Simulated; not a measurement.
# Single-point calculation of BiSb

BiSb (Cm, 2 atoms in the cell), computed with DFT, PBEsol, PAW with the program's default frozen-core files, scalar-relativistic, no spin polarisation.

The structure derives from a Materials Project entry. It belongs to a series of runs on one base structure; here: shortest bond scaled by 0.58, PAW files. Figures and captions count atoms from 1; the log counts them from 0 in places.

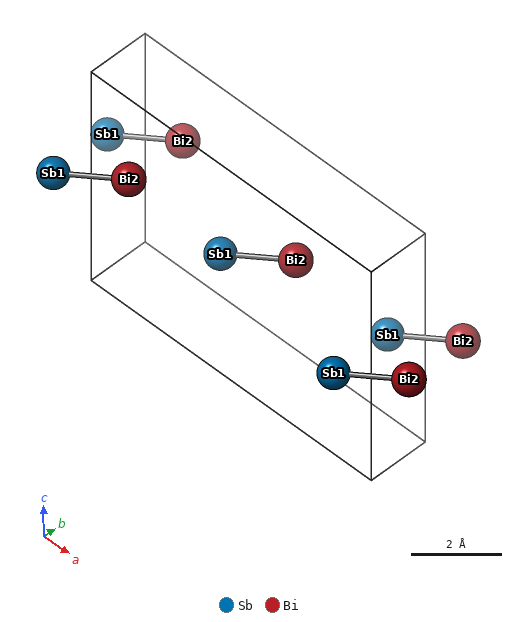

The structure (ball-and-stick view of the cell 2 times as large as that of the calculation, set on its symmetry axes, seen slightly off an axis; atoms are numbered from 1 in the order of the input). An atom can appear more than once, as a periodic image.

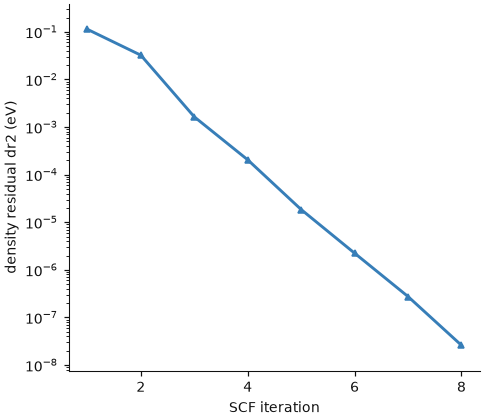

Convergence of the self-consistent field: density residual dr2 against the SCF iteration. The residual falls at every step.

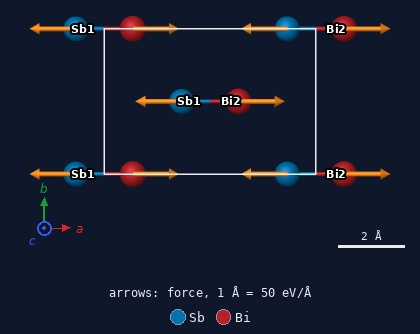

Forces on the atoms as orange arrows (ball-and-stick view of the cell 2 times as large as that of the calculation, set on its symmetry axes, along the c axis; atoms are numbered from 1 in the order of the input). The largest act on Sb1 (71.29 eV/Å); Bi2 (71.29 eV/Å). The geometry is not a stationary point of this energy.

The input that produced these results follows, with the program's output.

**The input**
```yaml
crystal:
  lattice:
    - [2.226295638, 1.2853523859, 3.97514957]
    - [-2.226295638, 1.2853523859, 3.97514957]
    - [0.0, -2.5707047718, 3.97514957]
  atoms:
    - { symbol: Sb, position: [0.6554577893, 0.8654577893, 0.8654577893] }
    - { symbol: Bi, position: [0.3445408607, 0.1345408607, 0.1345408607] }
kpoints:
  mp_grid: { grid: [8, 8, 8] }
scf:
  occupations: { method: fermi_dirac, width: 0.05 }
hamiltonian:
  xc: pbesol
  pseudopotentials: { kind: paw }
output:
  forces: true
  stress: true
  eigenvalues: true
  populations: true
```

Launched with:
```bash
dft run input.yaml --threads 1 --pin off --max-ram 2048MiB --backend cpu --events-out ev --progress --plain --runs-dir out
```

**What the program printed**
```
Engine: dft, aarch64-unknown-linux-gnu
Pseudopotentials: kind: paw
Pseudopotential: Sb, paw, valence charge 15, recommended cutoff 420 eV (normal), Sb.paw
Pseudopotential: Bi, paw, valence charge 15, recommended cutoff 420 eV (normal), Bi.paw
Functional definition: PBEsol
  exchange = pbesol_x
  correlation = pbesol_c
Crystal: 2 atoms, lattice volume = 68.251 Å³
Basis set: ecut = 420 eV, 1321 PW (Γ), exchange–correlation on 64×64×64 points (8 copies of the dense FFT grid, shifted against one another)
Bands: 19, of which v1, the nominal top of the filled ones, is band 15 counted from 1 (14 counted from 0)
Symmetry: 2 space group operations
Space group: Cm (ITA 8), of the structure as read, at distance tolerance 4.1e-5 Å
k-points: 150 of 512 (time reversal used)
Non-local potential: Sb, projectors of the file, l = 0: 2, l = 1: 2, l = 2: 2, l = 3: 2
Non-local potential: Bi, projectors of the file, l = 0: 2, l = 1: 2, l = 2: 2, l = 3: 2
PAW form: soft (Blöchl's): semilocal exchange-correlation on the pseudo side does not see the compensation charge
PAW frozen core: Sb, regenerated for the run's functional, and the local potential with it (the file was generated under x = pbe(κ = 0.804, μ = 0.2195149727645171), c = pbe(β = 0.06672455060314922))
PAW frozen core: Bi, regenerated for the run's functional, and the local potential with it (the file was generated under x = pbe(κ = 0.804, μ = 0.2195149727645171), c = pbe(β = 0.06672455060314922))
PAW one-centre angular grid: Sb, 590 points (default); XC on 64 Gauss nodes
PAW one-centre angular grid: Bi, 590 points (default); XC on 64 Gauss nodes
Initial density: superposition of atomic densities (neutral atoms: chi_scale 0, normalization atom), corrected by the library's trained network
Initial wavefunctions: pseudopotential atomic-orbital guess
Functional: x = pbesol(κ = 0.804, μ = 0.12345679012345678), c = pbesol(β = 0.046)
SCF iter   1: F=—  HF=-18630.439803 eV  |F-HF|=—  |Δ(HF+E_count)|=         —  Δρ=1.38e-2  dr2=1.13e-1  ethr=1.77e-3  ⟨swp⟩=8.1  Hψ=19186  notcnv=0
preconditioner: auto → Kerker (q_TF=auto, 2.379 Å⁻¹)  [metal: Δε(μ)=0.056 eV  Ē_g=7.780 eV  σ=0.050 eV  W_gap=0.27  n_scr=14 (ndim 8)  ℏωp=12.7 eV  f_vac=0.025  D(μ)=0.64/eV (n_scr^D=0)]
SCF iter   2: F=—  HF=-18630.415621 eV  |F-HF|=—  |Δ(HF+E_count)|=   2.42e-2  Δρ=7.13e-3  dr2=3.23e-2  ethr=3.78e-4  ⟨swp⟩=3.2  Hψ=6915  notcnv=0
SCF iter   3: F=—  HF=-18630.406034 eV  |F-HF|=—  |Δ(HF+E_count)|=   9.59e-3  Δρ=1.16e-3  dr2=1.64e-3  ethr=1.08e-4  ⟨swp⟩=3.7  Hψ=5835  notcnv=0
SCF iter   4: F=—  HF=-18630.405792 eV  |F-HF|=—  |Δ(HF+E_count)|=   2.42e-4  Δρ=3.85e-4  dr2=2.05e-4  ethr=5.46e-6  ⟨swp⟩=2.0  Hψ=3655  notcnv=0
SCF iter   5: F=—  HF=-18630.405809 eV  |F-HF|=—  |Δ(HF+E_count)|=   1.66e-5  Δρ=1.32e-4  dr2=1.85e-5  ethr=6.83e-7  ⟨swp⟩=2.9  Hψ=5074  notcnv=0
SCF iter   6: F=—  HF=-18630.405816 eV  |F-HF|=—  |Δ(HF+E_count)|=   7.65e-6  Δρ=4.65e-5  dr2=2.24e-6  ethr=6.16e-8  ⟨swp⟩=2.9  Hψ=5260  notcnv=0
SCF iter   7: F=—  HF=-18630.405817 eV  |F-HF|=—  |Δ(HF+E_count)|=   1.22e-6  Δρ=1.57e-5  dr2=2.75e-7  ethr=7.47e-9  ⟨swp⟩=3.0  Hψ=5215  notcnv=0
SCF iter   8: F=-18630.405818 eV  HF=-18630.405818 eV  |F-HF|=6.24e-9  |Δ(HF+E_count)|=   1.39e-7  Δρ=4.49e-6  dr2=2.60e-8  ethr=3.33e-10  ⟨swp⟩=8.3  Hψ=15267  notcnv=0
SCF 1 converged in 8 iterations: F = -18630.405818 eV  dr2 = 2.60e-8
  greatest PAW one-centre occupation: 1.010 electrons in one spin orbital (limit 2), on the Sb atom at site 0 (counted from 0), in its partial waves of l = 2
SCF converged after 8 iterations
Free energy (F): -18630.405818 eV
Harris-Foulkes:  -18630.405818 eV  (|F-HF|=6.24e-9)
Internal energy: -18630.399369 eV  (E = F + TS)
E sigma→0 (E₀):  -18630.402593 eV
Entropy (-TS):   -0.006449 eV (-3.224 meV/atom)
Fermi energy:    8.728757 eV
--- Per-component energies (eV) ---
  E_band       = -346.761032
  E_kinetic    = 533.535610
  E_local      = -3938.301472  (includes V_loc(G=0)·N_el)
  E_nonlocal   = 936.943816
  E_hartree    = 1576.805031
  E_xc         = -294.946937
  E_vxc        = -249.651572  (∫ρ·V_xc dr)
  E_paw        = -15012.284742  (= ΣΔE_a)
  E_vpaw       = -782.898912  (= ΣTr[D̂ρ^β])
  E_aug_tail   = -0.000464  (compensation charges beyond the density's cutoff)
  E_ewald      = -2432.571821
  E_core_change = 0.421609  (= ΣΔE_core)
  E_smearing   = -0.006449  (= −TS)
  E_closure    = 0.000000  (closes the sum)
  Σ components = -18630.405818   (vs F -18630.405818, Δ=0.00e0)
--- Forces (eV/Å), atoms counted from 1 ---
  atom   1  Sb    52.68414820    30.41720714   -37.17012276
  atom   2  Bi   -52.68413043   -30.41719689    37.17010964
  max |Σ_I F_I| component: 1.78e-5 eV/Å
--- Stress (GPa, compression-positive) ---
      163.117490      93.572446    -112.049663
       93.572446      55.069336     -64.691903
     -112.049667     -64.691906      77.743478
  P = ⅓ Tr σ = 98.6434 GPa (986.434 kbar)
--- Band table (eV; the first three rows and the last of 150) ---
  k-point 0: bands = ["-24.5599", "-22.7729", "-22.7679", "-21.2342", "-21.2317", "-15.4967", "-15.4942", "-15.2511", "-15.0555", "-15.0442", "-5.9105", "4.0284", "6.5943", "7.3530", "7.5906", "9.5071", "9.9106", "14.4374", "14.5569"]
  k-point 1: bands = ["-24.5603", "-22.7733", "-22.7684", "-21.2339", "-21.2316", "-15.4956", "-15.4914", "-15.2505", "-15.0543", "-15.0451", "-5.8297", "3.5907", "6.2929", "7.1187", "7.7300", "9.7996", "10.2617", "14.0078", "14.4547"]
  k-point 2: bands = ["-24.5611", "-22.7743", "-22.7692", "-21.2331", "-21.2314", "-15.4949", "-15.4826", "-15.2492", "-15.0515", "-15.0471", "-5.6186", "2.6393", "5.9796", "6.7344", "7.5644", "10.3002", "10.9502", "13.7304", "14.6139"]
  k-point 149: bands = ["-24.5604", "-22.7734", "-22.7680", "-21.2329", "-21.2316", "-15.4912", "-15.4904", "-15.2538", "-15.0524", "-15.0458", "-5.5155", "1.9015", "6.2075", "6.8448", "6.9279", "10.5544", "11.7711", "13.9447", "14.9478"]
--- Löwdin populations: 2 sites ---
  site symbol       q [e]
     0     Sb     14.7939
     1     Bi     15.0447
  spilling = 0.005380 (of n_electrons = 30.000000)
```

**File populations.tsv**
```
# site	symbol	l	j	q
# orbitals = lowdin
# n_electrons = 30.000000
# spilling = 0.005380
0	Sb	0_5S	-	1.463838
0	Sb	1_5P	-	3.361726
0	Sb	2_4D	-	9.968287
1	Bi	0_6S	-	1.637738
1	Bi	1_6P	-	3.439024
1	Bi	2_5D	-	9.967982
```

**Results in brief**

- outcome: converged
- space group (tolerance 0.01 Å): Cm (8)
- electrons treated: 30
- free energy: −18630.4058 eV
- Fermi energy: 8.729 eV
- pressure: 98.64 GPa
- largest force (length of the vector): 71.291 eV/Å
- hardware: 1 thread of Arm Neoverse V2, 112 GiB of memory available, shared host
- wall time: 30 s
- peak memory: 0.47 GiB

**Remarks**

Spin–orbit coupling is left out, which matters for Bi.
